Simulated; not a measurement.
# The vacancy V_N (site 2) in Si3N4 (P6_3/m) at charge 0, part 2 of 2

One charge state (0) of a vacancy in Si3N4 (P6_3/m), run in a cell of 126 host atoms with 1 N taken out.

Plane-wave PAW DFT, PBEsol; relaxation and single points of a defect supercell.

So far: Set-up; Relaxing the atoms, PBEsol.

## (3) Single point on the relaxed structure

Level of this step: plane-wave PAW DFT, PBEsol; single point of a neutral defect supercell on the structure relaxed with PBEsol; PAW set soft_1.

Defect states can disperse in a cell of this size, so the energy is taken again at a 2×2×2 shifted mesh, on the relaxed structure. This run also reports how far each state near the gap is spread, and the spin density at the nuclei.

The sampling is now a 2×2×2 shifted mesh.

Input file q0_M1.point/input.yaml:

```yaml
crystal:
  checkpoint: "../q0_M1.relax.run"
  host: checkpoint
basis:
  ecutwfc: 420
  xc_grid: 2
hamiltonian:
  xc: pbesol
  pseudopotentials: { kind: paw, paw: { folder: soft_1 }, xc_functional: pbe }
kpoints:
  mp_grid: { grid: [2, 2, 2], shift: [0.5, 0.5, 0.5] }
magnetization:
  spin_polarized: true
  initial_magnetization: 1
  spin_locking: { lock_magnetization: hard }
scf:
  occupations: { method: fermi_dirac, width: 0.01 }
  max_iter: 100
output:
  forces: true
  eigenvalues: true
  charged_corrections:
    epsilon: [4.29, 4.29, 4.37]
    static_epsilon: [8.29, 8.29, 8.25]
    defect_position: [0.333333, 0.333333, 0.583333]
  eigenstates: { localisation: true }
  populations: true
  efg: {}
checkpoint:
  read: "../q0_M1.relax.run"
  write: "../q0_M1.point.run"
  compress: false
  write_wavefunctions: false
  write_every: 100000
```

Command:

```console
dft run input.yaml --threads 8 --pin off --max-ram 22609MiB --backend cpu --events-out ev --progress --plain --runs-dir out
```

Numbers of over 12 decimals in the logs are rounded to 6 here.

Output:

```text
[...]
crystal.checkpoint: the structure is that of <dir>, a `relax` run, at its step 13: its result, under pbesol at a charge of 0 e; 125 atoms read, 0 with a starting moment; crystal.structure_sha256 for this input is
[...]
Crystal: 125 atoms, lattice volume = 1318.628 Å³
Basis set: ecut = 420 eV, 25805 PW (Γ), exchange–correlation on 180×180×120 points (8 copies of the dense FFT grid, shifted against one another)
Bands: 411, of which v1, the nominal top of the filled ones, is band 286 counted from 1 (285 counted from 0)
Symmetry: 1 space group operations
[...]
k-points: 4 of 8 (time reversal used)
[...]
Starting moments: Σ|m| = 1 μB on 125 of 125 sites; this step starts from the density that it was given
[...]
SCF iter   5: F=-60580.514905 eV  HF=-60580.514905 eV  |F-HF|=3.62e-9  |Δ(HF+E_count)|=   2.57e-8  Δρ=2.39e-7 (↑2.39e-7 ↓2.34e-7)  dr2=4.01e-9  dr2_m=8.25e-11  M=1.000 μB ∫|m|=1.062 μB  ethr=5.86e-12  ⟨swp⟩=3.0  Hψ=7320  notcnv=0
SCF 1 converged in 5 iterations: F = -60580.514905 eV  dr2 = 4.01e-9
[...]
SCF converged after 5 iterations
Magnetization: 1.0000 μB (286.0000 up, 285.0000 down)
Absolute magnetization: 1.0655 μB (∫|ρ↑−ρ↓|, with the PAW one-centre terms)
[...]
Per-site moments (μB) at R_I (Å): [(0.000427973, 0.713270), (0.000252009, 0.714763), (3.9141634132737e-5, 0.716260), [... 122 left out ...]
Free energy (F): -60580.514905 eV
[...]
Internal energy: -60580.514905 eV  (E = F + TS)
E sigma→0 (E₀):  -60580.514905 eV
Fermi energy:    10.174347 (↑ 10.626945, ↓ 9.223603) eV
[...]
--- Forces (eV/Å), atoms counted from 1 ---
  atom   1  Si     0.00057595    -0.00158950     0.00092278
  atom   2  Si    -0.00090114    -0.00153454    -0.00006948
  [... 41 atoms left out ...]
  atom  44  Si    -0.00042310     0.00180667    -0.00019413
  [... 7 atoms left out ...]
  atom  52  Si    -0.00059300    -0.00903355    -0.00042531
  [... 3 atoms left out ...]
  atom  56  Si     0.00799866     0.00280005     0.00098751
  [... 9 atoms left out ...]
  atom  66  N      0.00109107     0.00180185    -0.00003627
  [... 6 atoms left out ...]
  atom  73  N     -0.00521790     0.00508709    -0.00039256
  [... 4 atoms left out ...]
  atom  78  N      0.00448154     0.00243714     0.00279753
  [... 3 atoms left out ...]
  atom  82  N      0.00099577    -0.00517446    -0.00216916
  [... 20 atoms left out ...]
  atom 103  N     -0.00098853     0.00084238    -0.00088264
  [... 11 atoms left out ...]
  atom 115  N     -0.00455462     0.00316800     0.00104493
  [... 4 atoms left out ...]
  atom 120  N      0.00216403     0.00272068    -0.00160823
  [... 5 atoms left out ...]
  max |Σ_I F_I| component: 6.84e-6 eV/Å
--- PAW observables at the nuclei: V_zz in 10²¹ V/m², potentials from the cell's mean, atoms counted from 1 ---
  [... 86 lines on atoms farther from the defect left out ...]
  atom  44  Si V_zz =    +1.848770   η = 0.1506   by run symmetry: allowed
            electrostatic potential = -1359.676273 V   contact ρ = 12824.322523 e/Å³   contact ρ_s (e/Å³): all electrons +4.176444, valence +4.230625
  [... 14 lines on atoms farther from the defect left out ...]
  atom  52  Si V_zz =    -1.404247   η = 0.3543   by run symmetry: allowed
[...]
atom  56  Si V_zz =    +1.102839   η = 0.2588   by run symmetry: allowed
[...]
atom  66  N  V_zz =    -5.058958   η = 0.2017   by run symmetry: allowed
[...]
atom  73  N  V_zz =    -5.177648   η = 0.3384   by run symmetry: allowed
[...]
atom  78  N  V_zz =    -4.908593   η = 0.2452   by run symmetry: allowed
[...]
atom  82  N  V_zz =    -5.068635   η = 0.1502   by run symmetry: allowed
[...]
atom 103  N  V_zz =    -3.591698   η = 0.1915   by run symmetry: allowed
[...]
atom 115  N  V_zz =    -5.177765   η = 0.3384   by run symmetry: allowed
[...]
atom 120  N  V_zz =    -4.908443   η = 0.2446   by run symmetry: allowed
[...]
--- Band table (eV; the first three rows and the last of 8) ---
[...]
[... further k-points left out ...]
--- Löwdin populations: 125 sites ---
  site symbol       q [e]    m [muB]
     0     Si      2.6442     0.0009
     1     Si      2.6446     0.0014
  [... 41 atoms left out ...]
    43     Si      2.9716     0.2645
  [... 7 atoms left out ...]
    51     Si      2.9807     0.2716
  [... 3 atoms left out ...]
    55     Si      3.0301     0.0642
  [... 9 atoms left out ...]
    65      N      5.8739     0.0126
  [... 6 atoms left out ...]
    72      N      5.8808     0.0081
  [... 4 atoms left out ...]
    77      N      5.8828     0.0137
  [... 3 atoms left out ...]
    81      N      5.8776     0.0446
  [... 20 atoms left out ...]
   102      N      5.9132    -0.0021
  [... 11 atoms left out ...]
   114      N      5.8808     0.0081
  [... 4 atoms left out ...]
   119      N      5.8828     0.0137
  [... 5 atoms left out ...]
  spilling = 0.014192 (of n_electrons = 571.000000)
```

Elapsed: 4.4 min, on 8 threads of Arm Neoverse V2, shared host; peak memory 16 GiB.

The column dr2 measures how far the density is from self-consistency, as an energy; F and HF (Harris–Foulkes) agree once it is small.

Under PBEsol at a 2×2×2 shifted mesh the largest force component on this structure is 0.01 eV/Å.

From eigenstates.tsv, first k-point; energies on the run's zero. The participation number counts the atoms that a state is spread over, of 125; bands count from 0.

```csv
spin,band,energy (eV),occupation,participation,largest share on,share
down,279,7.558,1.00,72.5,N63,0.03
down,280,7.573,1.00,63.9,N65,0.04
down,281,7.668,1.00,28.6,N24,0.10
down,282,7.718,1.00,29.8,N19,0.06
down,283,7.785,1.00,67.7,N61,0.04
down,284,7.827,1.00,51.5,N24,0.04
down,285,10.509,0.00,8.5,Si52,0.22
down,286,11.593,0.00,11.1,Si56,0.21
down,287,12.326,0.00,14.5,Si56,0.20
down,288,12.626,0.00,109.3,Si57,0.02
down,289,12.642,0.00,100.3,Si52,0.02
up,280,7.565,1.00,68.4,N64,0.03
up,281,7.661,1.00,25.9,N24,0.11
up,282,7.715,1.00,29.2,N62,0.06
up,283,7.777,1.00,71.5,N61,0.03
up,284,7.821,1.00,49.3,N24,0.04
up,285,9.846,1.00,8.5,Si52,0.21
up,286,11.409,0.00,10.2,Si56,0.22
up,287,12.152,0.00,13.3,Si56,0.20
up,288,12.602,0.00,103.2,Si52,0.03
up,289,12.625,0.00,111.6,Si1,0.02
up,290,12.671,0.00,108.8,Si53,0.02
```

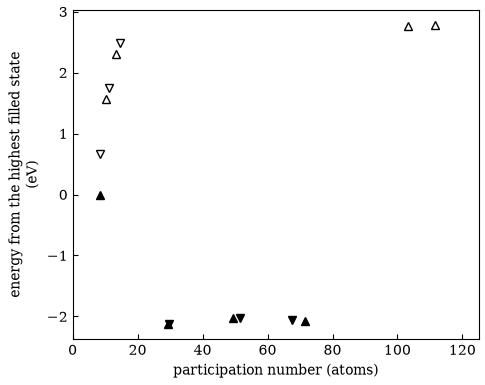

States next to the filling edge at the first k-point: energy against spread. Filled marks are occupied, open marks empty; triangles up and down are the spins.

Under PBEsol at the first k-point of a 2×2×2 shifted mesh, the highest filled state is spin up, spread over 8 of 125 atoms, and the lowest empty one, 0.66 eV above it, is spin down, spread over 9 of 125 atoms.

Valence electrons by atom (Löwdin), nearest atoms first, with the excess over far atoms of the same element, which can also hold differences between inequivalent host sites (the log counts sites from 0):

```csv
atom,distance from the centre (Å),electrons,excess
Si56,1.43,3.030,0.385
Si44,1.72,2.972,0.326
Si52,1.74,2.981,0.336
N66,2.70,5.874,-0.030
N82,2.72,5.878,-0.026
N115,2.74,5.881,-0.023
N73,2.74,5.881,-0.023
N120,2.81,5.883,-0.021
```

The largest moments in the atoms' spheres: Si44 0.06, N75 0.06, Si52 0.06, N82 0.03, N112 0.03, N70 0.03 μB.

Contact couplings A = (2/3) μ0 ge μB gN μN ρs / (2S h), for each element's most abundant magnetic isotope:

```csv
atom,isotope,distance from the centre (Å),contact spin density (e/Å³),A (MHz)
Si44,29Si,1.72,4.18,-550.0
Si52,29Si,1.74,3.63,-478.3
Si56,29Si,1.43,-0.412,54.3
N75,14N,2.93,0.499,23.9
N82,14N,2.72,0.318,15.2
Si47,29Si,4.36,0.0941,-12.4
Si88,29Si,4.35,0.0940,-12.4
N70,14N,2.91,0.250,12.0
N112,14N,2.90,0.250,12.0
Si60,29Si,4.29,0.0856,-11.3
```

From the caveats of place-levels on the PBEsol run of this state at a 2×2×2 shifted mesh, each cut to its opening words:

- charge 0 (1 μB): its displacements don't fall off away from the defect: farther atoms stand 0.019 Å off the host's places
- charge 0 (1 μB): flagged: stability check not made

## (4) Outcome

| Item | Value |
| --- | --- |
| charge | 0 |
| total moment | 1.00 μB, locked in the input |
| energy gained in the first finished relaxation of this state as set up | 5.27 eV, from the randomly displaced start |
| largest displacement from the ideal sites | 0.31 Å |
| atoms nearest to the centre | Si 1.43, Si 1.72, Si 1.74, N 2.70, N 2.72, N 2.74, N 2.74 Å |
| highest filled state at the first k-point | spin up, spread over 8 of 125 atoms |
| lowest empty state at the first k-point | 0.66 eV above it, spin down, spread over 9 of 125 atoms |
| largest contact hyperfine coupling | -550 MHz (29Si, Si44) |

At charge 0 the cell relaxes by 5.27 eV from its start (a figure that depends in part on that start) in its first finished relaxation; after the last one (PBEsol) atoms stand up to 0.31 Å from the ideal sites; at the first k-point the highest filled state is spread over 8 of 125 atoms and the lowest empty one lies 0.66 eV above it. place-levels (PBEsol) holds charge 0 at 1 μB, and puts (+1/0) at 1.99 eV above the valence top, with a gap of 4.19 eV. The energy fell by 5.269 eV from the randomly displaced start; against the sites as typed, Si56 ends farthest off, by 0.31 Å, once the mean shift is taken out. What this leaves open: the images are only 8.7 Å apart; PBEsol makes the gap too small and tends to spread out bound carriers.

[Logs are printed without paths, hosts, clocks, repeated set-up lines and the standing remarks that a program may print on its own settings, such as how far it seeks lower states.]

[Hosts, paths, dates, database ids (printed as entryN), source tags and the programs' standing remarks are cut or masked in the printed files.]

[A defect's name tells the site on which it was built; relaxed atoms can leave that site.]

[For some hosts the program warned that the k-mesh of the response run may be too coarse for force constants and the static dielectric constant; such warnings are not shown here.]
